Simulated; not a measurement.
# WO2 (triplet): RPA-PBE over vertical spin and charge gaps, def2-SVP

Aim: run WO2 (triplet) with these functionals over vertical spin and charge gaps, and hold them against the top wave-function level at the same points.

The runs use an electronic-structure code, Gaussian basis; def2-SVP, all electrons in the functionals, frozen cores in the correlation of double hybrids and RPA.

Plan: RPA-PBE, at charge 0, triplet; charge 0, singlet; charge 0, quintet; charge 1, doublet; charge 1, quartet.

6 further runs of the same task are left out: 6 set aside as unsound or not needed.

## (1) The geometry

The geometry is a PBE0/def2-TZVP stationary point (not a proven minimum). No spin-orbit coupling is included. Elements past krypton take def2 core potentials.

3 atoms, charge 0, spin multiplicity 3.

Atoms are counted from 1 here; the program's logs count them from 0.

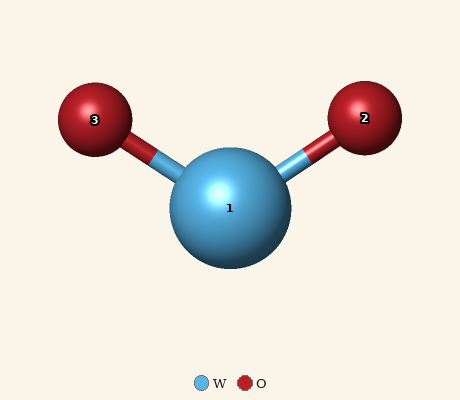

The geometry (tungsten blue, oxygen red); atoms are numbered from 1 in the order of the file.

No dispersion term is added.

The geometry shown and the zero of energy belong to the point charge 0, triplet. The yardstick, UCCSD(T), and other wave-function levels (R restricted, U unrestricted, valence and pair active spaces) come from earlier runs.

## (2) RPA-PBE, charge 0, triplet

The input, in.yaml:

```yaml
crystal:
  periodic: [false, false, false]
  atoms:
    - {symbol: W, position_ang: [0.000000, -0.139384, 0.000000]}
    - {symbol: O, position_ang: [0.000000, 0.800789, -1.419934]}
    - {symbol: O, position_ang: [0.000000, 0.800789, 1.419934]}
basis:
  gaussian: {orbitals: def2-SVP}
magnetization: {spin_polarized: true, initial_magnetization: 2}
hamiltonian: {xc: {name: PBE}}
correlation: {method: rpa, electrons: outside_noble_gas}
```

Run with:

```console
$ dft run in.yaml --threads 1 --pin off --events-out ev --progress --plain --max-ram 4096MiB --backend cpu
```

The program printed:

```text
Functional definition: PBE
  name "PBE"
  cite "Perdew, Burke & Ernzerhof, Phys. Rev. Lett. 77, 3865 (1996) doi:10.1103/PhysRevLett.77.3865"
  parent pbe
  parameter kappa = 0.804
  parameter beta = 0.06672455060314922
  exchange = pbe_x(kappa = kappa, mu = beta*pi^2/3)
  correlation = pbe_c(beta = beta)
569 factors; integrals over basis functions are off by at most 7.4e-4 eV
mean field evaluation 1: about -5897.9293 eV, gradient 6.5e1 eV
mean field evaluation 2: about -5897.9197 eV, gradient 6.5e1 eV
mean field evaluation 4: about -5911.4480 eV, gradient 2.1e1 eV
mean field evaluation 8: about -5913.8018 eV, gradient 5.8e-2 eV
mean field evaluation 16: about -5913.7994 eV, gradient 6.7e-5 eV
mean field evaluation 32: about -5913.2701 eV, gradient 4.6e-1 eV
mean field evaluation 64: about -5878.4013 eV, gradient 3.6e1 eV
mean field -5913.79935323 eV, -217.3281177140 hartree, gradient 1.2e-6 eV, S^2 2.010510; 5 other end points of the search recorded, 0 dependent functions left out
6 core orbitals not correlated: weight in the atoms' cores, before any rotation towards them, 0.987 or more for the frozen orbitals, at most 0.010 for the correlated occupied ones
reference -5874.99743848 eV, -215.9021736479 hartree; 10, 8 occupied and 44, 46 virtual orbitals, 569 factors
Total energy: -5897.00099732 eV, -216.7107895205 hartree
```

Wall time 5.5 s (1 thread of AMD EPYC 7R13, shared host).

From the report: ⟨S²⟩ of the determinant 2.011 (pure triplet: 2.00).

## (3) RPA-PBE, charge 0, singlet

in.yaml, as its differences from that of step 2:

```diff
@@ -8,3 +8,3 @@
   gaussian: {orbitals: def2-SVP}
-magnetization: {spin_polarized: true, initial_magnetization: 2}
+magnetization: {spin_polarized: true, initial_magnetization: 0}
 hamiltonian: {xc: {name: PBE}}
```

The command is unchanged.

The program printed, shortened:

```text
Functional definition: PBE
  name "PBE"
  cite "Perdew, Burke & Ernzerhof, Phys. Rev. Lett. 77, 3865 (1996) doi:10.1103/PhysRevLett.77.3865"
  parent pbe
[...]
569 factors; integrals over basis functions are off by at most 7.4e-4 eV
[...]
mean field -5914.07720446 eV, -217.3383285585 hartree, gradient 1.2e-6 eV, S^2 0.367002; 8 other end points of the search recorded, 0 dependent functions left out
6 core orbitals not correlated: weight in the atoms' cores, before any rotation towards them, 0.988 or more for the frozen orbitals, at most 0.009 for the correlated occupied ones
reference -5874.44719470 eV, -215.8819525620 hartree; 9, 9 occupied and 45, 45 virtual orbitals, 569 factors
Total energy: -5897.37071118 eV, -216.7243762543 hartree
```

It took 10 s on 1 thread of AMD EPYC 7R13, shared host.

From the report: ⟨S²⟩ of the determinant 0.367 (pure singlet: 0.00).

From charge 0, triplet: -35.7 kJ/mol.

## (4) RPA-PBE, charge 0, quintet

in.yaml, as its differences from that of step 3:

```diff
@@ -8,3 +8,3 @@
   gaussian: {orbitals: def2-SVP}
-magnetization: {spin_polarized: true, initial_magnetization: 0}
+magnetization: {spin_polarized: true, initial_magnetization: 4}
 hamiltonian: {xc: {name: PBE}}
```

Same command.

The program printed, shortened:

```text
Functional definition: PBE
  name "PBE"
  cite "Perdew, Burke & Ernzerhof, Phys. Rev. Lett. 77, 3865 (1996) doi:10.1103/PhysRevLett.77.3865"
  parent pbe
[...]
569 factors; integrals over basis functions are off by at most 7.4e-4 eV
[...]
mean field -5910.23865877 eV, -217.1972646063 hartree, gradient 1.8e-6 eV, S^2 6.005406; 14 other end points of the search recorded, 0 dependent functions left out
6 core orbitals not correlated: weight in the atoms' cores, before any rotation towards them, 0.985 or more for the frozen orbitals, at most 0.012 for the correlated occupied ones
reference -5872.48671961 eV, -215.8099064313 hartree; 11, 7 occupied and 43, 47 virtual orbitals, 569 factors
Total energy: -5893.59411143 eV, -216.5855887734 hartree
```

Wall time 15 s (1 thread of AMD EPYC 7R13, shared host).

From the report: ⟨S²⟩ of the determinant 6.005 (pure quintet: 6.00).

From charge 0, triplet: +328.7 kJ/mol.

## (5) RPA-PBE, charge 1, doublet

in.yaml, as its differences from that of step 4:

```diff
@@ -8,3 +8,4 @@
   gaussian: {orbitals: def2-SVP}
-magnetization: {spin_polarized: true, initial_magnetization: 4}
+total_charge: 1
+magnetization: {spin_polarized: true, initial_magnetization: 1}
 hamiltonian: {xc: {name: PBE}}
```

The command is unchanged.

The program printed, shortened:

```text
Functional definition: PBE
  name "PBE"
  cite "Perdew, Burke & Ernzerhof, Phys. Rev. Lett. 77, 3865 (1996) doi:10.1103/PhysRevLett.77.3865"
  parent pbe
[...]
569 factors; integrals over basis functions are off by at most 7.4e-4 eV
[...]
mean field -5905.53156260 eV, -217.0242820124 hartree, gradient 1.8e-6 eV, S^2 0.764780; 3 other end points of the search recorded, 0 dependent functions left out
6 core orbitals not correlated: weight in the atoms' cores, before any rotation towards them, 0.988 or more for the frozen orbitals, at most 0.009 for the correlated occupied ones
reference -5866.34931899 eV, -215.5843611187 hartree; 9, 8 occupied and 45, 46 virtual orbitals, 569 factors
Total energy: -5889.02848094 eV, -216.4178049478 hartree
```

Run time: 6.5 s. Hardware: 1 thread of AMD EPYC 7R13, shared host.

From the report: ⟨S²⟩ of the determinant 0.765 (pure doublet: 0.75).

From charge 0, triplet: +769.2 kJ/mol.

## (6) RPA-PBE, charge 1, quartet

in.yaml, as its differences from that of step 5:

```diff
@@ -9,3 +9,3 @@
 total_charge: 1
-magnetization: {spin_polarized: true, initial_magnetization: 1}
+magnetization: {spin_polarized: true, initial_magnetization: 3}
 hamiltonian: {xc: {name: PBE}}
```

Same command.

The program printed, shortened:

```text
Functional definition: PBE
  name "PBE"
  cite "Perdew, Burke & Ernzerhof, Phys. Rev. Lett. 77, 3865 (1996) doi:10.1103/PhysRevLett.77.3865"
  parent pbe
[...]
569 factors; integrals over basis functions are off by at most 7.4e-4 eV
[...]
mean field -5902.74267266 eV, -216.9217921975 hartree, gradient 5.3e-6 eV, S^2 3.757358; 14 other end points of the search recorded, 0 dependent functions left out
6 core orbitals not correlated: weight in the atoms' cores, before any rotation towards them, 0.986 or more for the frozen orbitals, at most 0.011 for the correlated occupied ones
reference -5864.80589839 eV, -215.5276414576 hartree; 10, 7 occupied and 44, 47 virtual orbitals, 569 factors
Total energy: -5886.20697755 eV, -216.3141166105 hartree
```

Wall time 15 s (1 thread of AMD EPYC 7R13, shared host).

From the report: ⟨S²⟩ of the determinant 3.757 (pure quartet: 3.75).

From charge 0, triplet: +1041.5 kJ/mol.

## (7) Against the wave-function levels

No level is safe as a reference over these points; UCCSD(T) serves as a yardstick only. It comes from earlier runs at the same points. Energies in kJ/mol, counted from charge 0, triplet; blanks weren't run or aren't comparable.

| level | triplet to singlet | triplet to quintet | ionisation to the doublet cation | ionisation to the quartet cation |
| --- | --- | --- | --- | --- |
| UCCSD(T) | -21.2 | 345.3 | 780.6 | 1044.7 |
| RPA-PBE | -35.7 | 328.7 | 769.2 | 1041.5 |

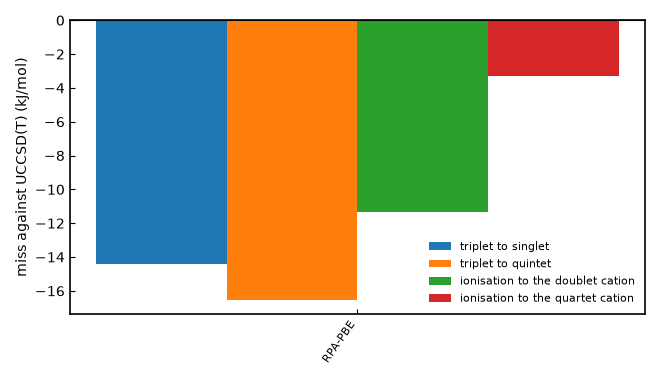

Misses of the gaps against UCCSD(T).

Largest miss and mean time a point (UCCSD(T) took 44 s a point; shared hosts):

| level | largest miss (kJ/mol) | where | time a point |
| --- | --- | --- | --- |
| RPA-PBE | -16.6 | triplet to quintet | 10 s |

## (8) What came out

| quantity | value |
| --- | --- |
| triplet to singlet, UCCSD(T) | -21.2 kJ/mol |
| triplet to quintet, UCCSD(T) | 345.3 kJ/mol |
| ionisation to the doublet cation, UCCSD(T) | 780.6 kJ/mol |
| ionisation to the quartet cation, UCCSD(T) | 1044.7 kJ/mol |
| largest miss, RPA-PBE | -16.6 kJ/mol (triplet to quintet) |

What this shows: RPA-PBE strays by up to 16.6 kJ/mol, at triplet to quintet. RPA-PBE clearly breaks the spin symmetry at some points (⟨S²⟩ up to 0.37 above the pure value), so energy there is bought with a mixed spin. Functionals and the yardstick converge differently with the basis, so part of each miss in def2-SVP is the basis. The yardstick itself may be off where one determinant is a poor start.
